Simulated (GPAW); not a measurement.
## S vacancy in Nb2CS2: the S K absorption edge

What would an atomic-resolution core-loss or X-ray measurement see at and around this defect? System: S vacancy in Nb2CS2.

Program: GPAW 26.7.0. Level of theory: X-ray absorption from dipole matrix elements to empty bands, plane-wave PAW LDA. Results are calculated unless marked as measured.

## (1) The structure

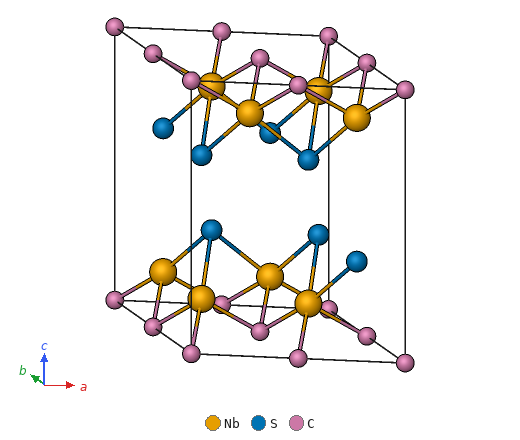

The cell as given, slightly off an axis (niobium orange, sulfur blue, carbon pink). Bonds to atoms that aren't drawn are left out. Some periodic images of atoms are drawn too.

The cell holds 19 atoms: 8 Nb, 7 S and 4 C. Its edges and angles: a = 6.538 Å, b = 6.538 Å, c = 8.547 Å, α = 90.0°, β = 90.0°, γ = 120.0°. It derives from Nb2CS2. S vacancy, neutral, in a 20-site supercell of Nb2CS2.

Coordinates:

```xyz
19
Lattice="6.5380 0.0000 0.0000 -3.2690 5.6621 0.0000 0.0000 0.0000 8.5470" Properties=species:S:1:pos:R:3 pbc="T T T"
Nb    1.6345    0.9437    7.3419
Nb    0.0000    3.7747    7.3419
Nb    4.9035    0.9437    7.3419
Nb    3.2690    3.7747    7.3419
Nb    0.0000    1.8874    1.2051
Nb   -1.6345    4.7184    1.2051
Nb    3.2690    1.8874    1.2051
Nb    1.6345    4.7184    1.2051
S     0.0000    3.7747    2.8462
S     4.9035    0.9437    2.8462
S     3.2690    3.7747    2.8462
S     0.0000    1.8874    5.7008
S    -1.6345    4.7184    5.7008
S     3.2690    1.8874    5.7008
S     1.6345    4.7184    5.7008
C     0.0000    0.0000    0.0000
C    -1.6345    2.8310    0.0000
C     3.2690    0.0000    0.0000
C     1.6345    2.8310    0.0000
```

## (2) Relaxation

Bond lengths around the absorber set the edge shape, so the atoms are relaxed before any spectrum.

relax.py reads:

```python
import numpy as np
from ase import Atoms
from ase.parallel import parprint, paropen
from gpaw import GPAW, PW, FermiDirac, Mixer, MixerDif, setup_paths
from ase.optimize import BFGS

atoms = Atoms('Nb8S7C4',
    cell=[[6.538, 0, 0],
     [-3.269, 5.66207409, 0],
     [0, 0, 8.547]],
    scaled_positions=[[0.3333333, 0.1666667, 0.859],
     [0.3333333, 0.6666667, 0.859],
     [0.8333333, 0.1666667, 0.859],
     [0.8333333, 0.6666667, 0.859],
     [0.1666667, 0.3333333, 0.141],
     [0.1666667, 0.8333333, 0.141],
     [0.6666667, 0.3333333, 0.141],
     [0.6666667, 0.8333333, 0.141],
     [0.3333333, 0.6666667, 0.333],
     [0.8333333, 0.1666667, 0.333],
     [0.8333333, 0.6666667, 0.333],
     [0.1666667, 0.3333333, 0.667],
     [0.1666667, 0.8333333, 0.667],
     [0.6666667, 0.3333333, 0.667],
     [0.6666667, 0.8333333, 0.667],
     [0, 0, 0],
     [0, 0.5, 0],
     [0.5, 0, 0],
     [0.5, 0.5, 0]],
    magmoms=[0.0, 0.0, 0.0, 0.0, 0.3, 0.3, 0.3, 0.0, 0.0, 0.0, 0.0, 0.0, 0.0, 0.0, 0.0, 0.0, 0.0, 0.0, 0.0],
    pbc=True)
atoms.calc = GPAW(legacy_gpaw=True, mode=PW(400), xc='LDA', setups={},
    kpts={'size': (3, 3, 2), 'gamma': True}, occupations=FermiDirac(0.08),
    charge=0, mixer=MixerDif(0.05, 8, 50), maxiter=150,
    convergence={'density': 0.0001}, txt='relax.txt')
steps = []
opt = BFGS(atoms, logfile='-')
opt.attach(lambda: steps.append([atoms.get_potential_energy(), float(np.linalg.norm(atoms.get_forces(), axis=1).max())]))
done = opt.run(fmax=0.06, steps=35)
out = dict(done=bool(done), steps=steps, frac=atoms.get_scaled_positions().tolist())
import json
with paropen('out.json', 'w') as f:
    json.dump(out, f)
```

On the command line:

```console
$ OMP_NUM_THREADS=1 mpirun -n 4 gpaw python relax.py
```

Numbers of over 12 decimals in the logs are rounded to 6 here.

Output:

```text
Input parameters:
  convergence: {density: 0.0001}
  kpts: {gamma: True,
         size: (3, 3, 2)}
  maxiter: 150
  mixer: {backend: pulay,
          beta: 0.05,
          method: difference,
          nmaxold: 8,
          weight: 50}
  mode: {ecut: 400.0,
         name: pw}
  occupations: {fixmagmom: False,
                name: fermi-dirac,
                width: 0.08}

Initialize ...

[... PAW data sets ...]

[...]
17 C    -0.00711    0.00410   -0.01495
 18 C    -0.00000   -0.00821   -0.01495
Step     Time          Energy          fmax
BFGS:    0 21:05:25     -181.477651        1.591591
BFGS:    1 21:06:40     -181.636350        1.346706
BFGS:    2 21:08:14     -181.902875        1.840566
BFGS:    3 21:09:44     -181.983594        0.550864
[...]
BFGS:    8 21:14:39     -182.040774        0.065288
BFGS:    9 21:15:24     -182.041393        0.055871
[key lines of the parts left out:]
Converged after 9 iterations.
Dipole moment: (-1.617095, 1.275951, -3.793416) |e|*Ang
Free energy:   -182.041393
Fermi level: 8.09489
```

It took 13 min on 4 MPI ranks of Arm Neoverse V2, shared host; peak memory 0.43 GiB.

In 9 steps the energy fell by 559 meV (energies extrapolated to zero smearing) and the largest force to 0.056 eV/Å. Atom 7 (Nb; the text counts from 1, the script from 0) is among those that moved most, by 0.13 Å.

## (3) The field without a hole

A plain self-consistent run shows whether there is a gap and which moments survive; both decide the set-up of the core-hole run.

scf.py reads:

```python
import numpy as np
from ase import Atoms
from ase.parallel import parprint, paropen
from gpaw import GPAW, PW, FermiDirac, Mixer, MixerDif, setup_paths
from gpaw.test import gen
setup_paths.insert(0, '.')
gen('S', name='nch1s', xcname='LDA', corehole=(1, 0, 0), write_xml=True)
from gpaw.mpi import world
world.barrier()

atoms = Atoms('Nb8S7C4',
    cell=[[6.538, 0, 0],
     [-3.269, 5.66207409, 0],
     [0, 0, 8.547]],
    scaled_positions=[[0.3333333, 0.1666667, 0.8696405],
     [0.3301794, 0.6650897, 0.860582],
     [0.8349102, 0.1698205, 0.860582],
     [0.8349102, 0.6650897, 0.8605819],
     [0.1571202, 0.3428798, 0.1321538],
     [0.1571202, 0.8142403, 0.1321538],
     [0.6857597, 0.3428799, 0.1321538],
     [0.6666667, 0.8333334, 0.135715],
     [0.3317327, 0.6658663, 0.3240856],
     [0.8341337, 0.1682672, 0.3240856],
     [0.8341336, 0.6658663, 0.3240856],
     [0.1675075, 0.3324926, 0.6759181],
     [0.1675075, 0.835015, 0.6759181],
     [0.6649851, 0.3324926, 0.6759181],
     [0.6666667, 0.8333334, 0.6783753],
     [0.000819, 0.0004095, 0.0018262],
     [1, 0.5, 0.9994287],
     [0.4995904, 0.0004096, 0.0018262],
     [0.4995906, 0.499181, 0.0018262]],
    magmoms=[0.0, 0.0, 0.0, 0.0, 0.3, 0.3, 0.3, 0.0, 0.0, 0.0, 0.0, 0.0, 0.0, 0.0, 0.0, 0.0, 0.0, 0.0, 0.0],
    pbc=True)
atoms.calc = calc = GPAW(legacy_gpaw=True, mode=PW(400), xc='LDA', setups={9: 'nch1s'},
    kpts={'size': (5, 5, 3), 'gamma': True}, occupations=FermiDirac(0.05),
    charge=0, mixer=MixerDif(0.05, 8, 50), maxiter=150,
    convergence={'density': 0.0001}, txt='scf.txt')
energy = atoms.get_potential_energy() + calc.get_reference_energy()
ef = calc.get_fermi_level()
out = dict(energy=energy, fermi=ef, forces=atoms.get_forces().tolist(), magmoms=atoms.get_magnetic_moments().tolist())
parprint(f'all-electron energy {energy:.4f} eV, Fermi level {ef:.4f} eV')
ev = np.array([[calc.get_eigenvalues(k, s) for k in range(len(calc.get_ibz_k_points()))] for s in range(calc.get_number_of_spins())])
out['homo'], out['lumo'], out['counts'] = ev[ev < ef].max(), ev[ev > ef].min(), sorted(set((ev < ef).sum((0, 2)).tolist()))
out['filled'] = (ev[:, 0] < ef).sum(1).tolist()
import json
with paropen('out.json', 'w') as f:
    json.dump(out, f)
```

On the command line:

```console
$ OMP_NUM_THREADS=1 mpirun -n 4 gpaw python scf.py
```

Output:

```text
Input parameters:
  convergence: {density: 0.0001}
  kpts: {gamma: True,
         size: (5, 5, 3)}
  maxiter: 150
  mixer: {backend: pulay,
          beta: 0.05,
          method: difference,
          nmaxold: 8,
          weight: 50}
  mode: {ecut: 400.0,
         name: pw}
  occupations: {fixmagmom: False,
                name: fermi-dirac,
                width: 0.05}
  setups: {9: nch1s}

Initialize ...

[... PAW data sets ...]

Reference energy: -910211.538223  # eV

Spin-polarized calculation.
Initial magnetic moment: 0.900000

[... convergence settings ...]
Symmetries present (total): 1
  [... symmetry matrices ...]

75 k-points: 5 x 5 x 3 Monkhorst-Pack grid
38 k-points in the irreducible part of the Brillouin zone
       k-points in crystal coordinates                weights
   0:     0.00000000    0.00000000    0.00000000          1/75
   1:     0.00000000    0.00000000    0.33333333          2/75
   2:     0.00000000    0.20000000   -0.33333333          2/75
   3:     0.00000000    0.20000000    0.00000000          2/75
   4:     0.00000000    0.20000000    0.33333333          2/75
   5:     0.00000000    0.40000000   -0.33333333          2/75
   6:     0.00000000    0.40000000    0.00000000          2/75
   7:     0.00000000    0.40000000    0.33333333          2/75
   8:     0.20000000   -0.40000000   -0.33333333          2/75
   9:     0.20000000   -0.40000000    0.00000000          2/75
          ...
  37:     0.40000000    0.40000000    0.33333333          2/75

Wave functions: Plane wave expansion
  Cutoff energy: 400.000 eV
  Number of coefficients (min, max): 5732, 5799
  Pulay-stress correction: 0.000000 eV/Ang^3 (de/decut=0.000000)
  Using FFTW library
  Wavefunction extrapolation:
    Improved wavefunction reuse through dual PAW basis

Occupation numbers: Fermi-Dirac:
  width: 0.0500  # eV

Eigensolver
   Davidson(niter=2)

Densities:
  Coarse grid: 32*32*40 grid
  Fine grid: 64*64*80 grid
  Total Charge: 0.000000

Density mixing:
  Method: difference
  Backend: pulay
  Linear mixing parameter: 0.05
  old densities: 8
  Width of damping distribution: 1.1
  Damping of long wavelength oscillations: 50

[... Hamiltonian set-up ...]
Number of atoms: 19
Number of atomic orbitals: 148
Number of bands in calculation: 102
Number of valence electrons: 162
Bands to converge: occupied

... initialized

Initializing position-dependent things.

Density initialized from atomic densities
Creating initial wave functions:
  102 bands from LCAO basis set

                         C
             Nb      Nb
          S     NbS     Nb
            S       S

             S       S
          Nb      Nb
                        S
            Nb       Nb
                 C
           C       C

Atomic positions and initial magnetic moments

Positions:
   0 Nb     1.634500    0.943679    7.432817    ( 0.0000,  0.0000,  0.0000)
   1 Nb    -0.015465    3.765787    7.355394    ( 0.0000,  0.0000,  0.0000)
   2 Nb     4.903500    0.961536    7.355394    ( 0.0000,  0.0000,  0.0000)
   3 Nb     3.284465    3.765787    7.355393    ( 0.0000,  0.0000,  0.0000)
   4 Nb    -0.093622    1.941411    1.129519    ( 0.0000,  0.0000,  0.3000)
   5 Nb    -1.634500    4.610289    1.129519    ( 0.0000,  0.0000,  0.3000)
   6 Nb     3.362623    1.941411    1.129519    ( 0.0000,  0.0000,  0.3000)
[...]
16 C      4.903500    2.831037    8.542117    ( 0.0000,  0.0000,  0.0000)
  17 C      3.264983    0.002319    0.015609    ( 0.0000,  0.0000,  0.0000)
  18 C      1.634501    2.826400    0.015609    ( 0.0000,  0.0000,  0.0000)

Unit cell:
           periodic     x           y           z      points  spacing
  1. axis:    yes    6.538000    0.000000    0.000000    32     0.1769
  2. axis:    yes   -3.269000    5.662074    0.000000    32     0.1769
  3. axis:    yes    0.000000    0.000000    8.547000    40     0.2137

[...]
iter:  14  -181.941728c  -3.96  -3.09    +0.0000
iter:  15  -181.941287c  -4.78  -3.28    +0.0000
iter:  16  -181.941333c  -4.87  -3.55    +0.0000
iter:  17  -181.941276c  -6.35  -3.65    +0.0000
iter:  18  -181.941276c  -5.94  -3.72    +0.0000
iter:  19  -181.941274c  -6.87  -3.93    +0.0000
iter:  20  -181.941271c  -6.48  -3.98    +0.0000
iter:  21  -181.941272c  -5.54  -4.05c   +0.0000
iter:  22  -181.941268c  -6.72  -4.27c   +0.0000
iter:  23  -181.941268c  -7.71c -4.71c   +0.0000

Converged after 23 iterations.

Dipole moment: (-1.617930, 1.253720, -3.786911) |e|*Ang

Total magnetic moment: (0.000000, 0.000000, 0.000000)
Local magnetic moments:
   0 Nb ( 0.000000,  0.000000, -0.000000)
   1 Nb ( 0.000000,  0.000000, -0.000000)
   2 Nb ( 0.000000,  0.000000, -0.000000)
   3 Nb ( 0.000000,  0.000000, -0.000000)
   4 Nb ( 0.000000,  0.000000,  0.000000)
   5 Nb ( 0.000000,  0.000000,  0.000000)
   6 Nb ( 0.000000,  0.000000,  0.000000)
   7 Nb ( 0.000000,  0.000000,  0.000000)
   8 S  ( 0.000000,  0.000000, -0.000000)
   9 S  ( 0.000000,  0.000000, -0.000000)
  10 S  ( 0.000000,  0.000000, -0.000000)
  11 S  ( 0.000000,  0.000000, -0.000000)
  12 S  ( 0.000000,  0.000000, -0.000000)
  13 S  ( 0.000000,  0.000000, -0.000000)
  14 S  ( 0.000000,  0.000000, -0.000000)
  15 C  ( 0.000000,  0.000000,  0.000000)
  16 C  ( 0.000000,  0.000000,  0.000000)
  17 C  ( 0.000000,  0.000000,  0.000000)
  18 C  ( 0.000000,  0.000000,  0.000000)

Energy contributions relative to reference atoms: (reference = -910211.538223)

Kinetic:        +76.675596
Potential:     -121.081666
External:        +0.000000
XC:            -136.541317
Entropy (-ST):   -0.073241
Local:           -0.957260
SIC:             +0.000000
--------------------------
Free energy:   -181.977889
Extrapolated:  -181.941268

Spin contamination: 0.000000 electrons
Showing only first 2 kpts
                      Up                     Down
 Kpt  Band  Eigenvalues  Occupancy  Eigenvalues  Occupancy
  0    79      7.72040    0.99881      7.72040    0.99881
  0    80      7.72040    0.99881      7.72040    0.99881
  0    81      8.03647    0.60146      8.03647    0.60146
  0    82      8.48351    0.00020      8.48351    0.00020

  1    79      7.70581    0.99911      7.70581    0.99911
  1    80      7.70581    0.99911      7.70581    0.99911
  1    81      8.27170    0.01348      8.27170    0.01348
  1    82      8.47462    0.00024      8.47462    0.00024

Fermi level: 8.05705

No gap
No difference between direct/indirect transitions

Forces in eV/Ang:
  0 Nb   -0.00000   -0.00000    0.01471
  1 Nb   -0.14958   -0.08636    0.00274
  2 Nb    0.00000    0.17272    0.00274
  3 Nb    0.14958   -0.08636    0.00275
  4 Nb   -0.20608    0.11899   -0.07314
  5 Nb   -0.00000   -0.23797   -0.07315
  6 Nb    0.20609    0.11898   -0.07314
[...]
16 C    -0.00000   -0.00000    0.01427
 17 C    -0.01165    0.00673    0.02584
 18 C    -0.00001   -0.01346    0.02584
Scalar-relativistic atomic LDA calculation for S (Sulfur, Z=16)
Core hole in 1s state (1s occupation: 2.0)
450 radial gridpoints.
|------------------------------------------------|
|------------------------------------------------|
[... the atom generator's iteration count ...]

Energy contributions:
-------------------------
Kinetic:     +398.923399
XC:           -24.210329
Potential:   -772.509196
-------------------------
Total:       -397.796126

state      eigenvalue         ekin         rmax
-----------------------------------------------
1s^2.0 :   -88.078630   121.519046        0.063
2s^2.0 :    -7.745453    18.438857        0.389
2p^6.0 :    -5.751715    17.606302        0.325
3s^2.0 :    -0.634959     2.788351        1.406
3p^4.0 :    -0.261139     1.948270        1.598
-----------------------------------------------
(units: Bohr and Hartree)

Generating PAW setup
Kinetic energy of the core from tauc = 386.637961
Cutoffs:
rc(s)=1.840
rc(p)=1.850
rc(d)=1.700
rc(vbar)=1.720
rc(comp)=1.430
rc(nct)=1.850

Kinetic energy of the core states: 385.553617
Charge: 0.0
Core electrons: 10.0
Valence electrons: 6.0
Pseudo-core charge: 0.059824
Shape function alpha=4.890
Pseudo-electron charge 6.430847
state    eigenvalue         norm
--------------------------------
3s(2) :    -0.634959     1.191395
*s    :     0.365041
3p(4) :    -0.261139     0.997058
*p    :     0.738861
*d    :     0.000000
--------------------------------

Diagonalizing with gridspacing h=0.050

state   all-electron     PAW
-------------------------------
3s:      -0.634959    -0.635587
3p:      -0.261139    -0.261554
*d:                    0.043150
*f:                    0.074695
-------------------------------
all-electron energy -910393.4795 eV, Fermi level 8.0570 eV
```

Run time: 7.1 min. Hardware: 4 MPI ranks; peak memory 0.77 GiB; 28 min of CPU time.

The mesh shows no gap, so the system is treated as a metal and the core electron is put at the Fermi level (neutral cell).

## (4) Reference energy of the cell

The photon energy needs a difference of total energies, so the cell and mesh of the coming hole run are first run without a hole.

scf.py: that of step 3 with these lines changed.

```diff
@@ -30,3 +30,3 @@
      [0.000819, 0.0004095, 0.0018262],
-     [1, 0.5, 0.9994287],
+     [0, 0.5, 0.9994287],
      [0.4995904, 0.0004096, 0.0018262],
@@ -36,3 +36,3 @@
 atoms.calc = calc = GPAW(legacy_gpaw=True, mode=PW(400), xc='LDA', setups={9: 'nch1s'},
-    kpts={'size': (5, 5, 3), 'gamma': True}, occupations=FermiDirac(0.05),
+    kpts={'size': (4, 4, 3), 'gamma': True}, occupations=FermiDirac(0.1),
     charge=0, mixer=MixerDif(0.05, 8, 50), maxiter=150,
```

Output:

```text
Input parameters:
  convergence: {density: 0.0001}
  kpts: {gamma: True,
         size: (4, 4, 3)}
  maxiter: 150
  mixer: {backend: pulay,
          beta: 0.05,
          method: difference,
          nmaxold: 8,
          weight: 50}
  mode: {ecut: 400.0,
         name: pw}
  occupations: {fixmagmom: False,
                name: fermi-dirac,
                width: 0.1}
  setups: {9: nch1s}

Initialize ...

[...]
3s(2) :    -0.634959     1.191395
*s    :     0.365041
3p(4) :    -0.261139     0.997058
*p    :     0.738861
*d    :     0.000000
--------------------------------

Diagonalizing with gridspacing h=0.050

state   all-electron     PAW
-------------------------------
3s:      -0.634959    -0.635587
3p:      -0.261139    -0.261554
*d:                    0.043150
*f:                    0.074695
-------------------------------
all-electron energy -910393.5062 eV, Fermi level 8.0658 eV
[key lines of the parts left out:]
Converged after 25 iterations.
Dipole moment: (-1.621311, 1.252101, -3.787873) |e|*Ang
Free energy:   -182.083938
Fermi level: 8.06580
```

It took 5.5 min on 4 MPI ranks; peak memory 0.65 GiB.

Reference energy: -910393.506 eV with the cores included.

[end of part 1 of 2]

[Banner, clock and machine lines of the logs are left out without a mark of their own.]

[Logs are printed without paths, hosts, clocks, repeated set-up lines and the standing remarks that a program may print on its own settings, such as how far it seeks lower states.]

[Hosts, paths, dates, database ids (printed as entryN), source tags and the programs' standing remarks are cut or masked in the printed files.]

[Lists of maxima count a maximum above −3 eV only where it reaches 4 % of the highest in the window and stands out from its surroundings by 2 % of it (1.5 % where it reaches 55 %); shoulders and weaker maxima are passed over, and of the rest the first, up to two pre-edge ones and the few strongest are named.]
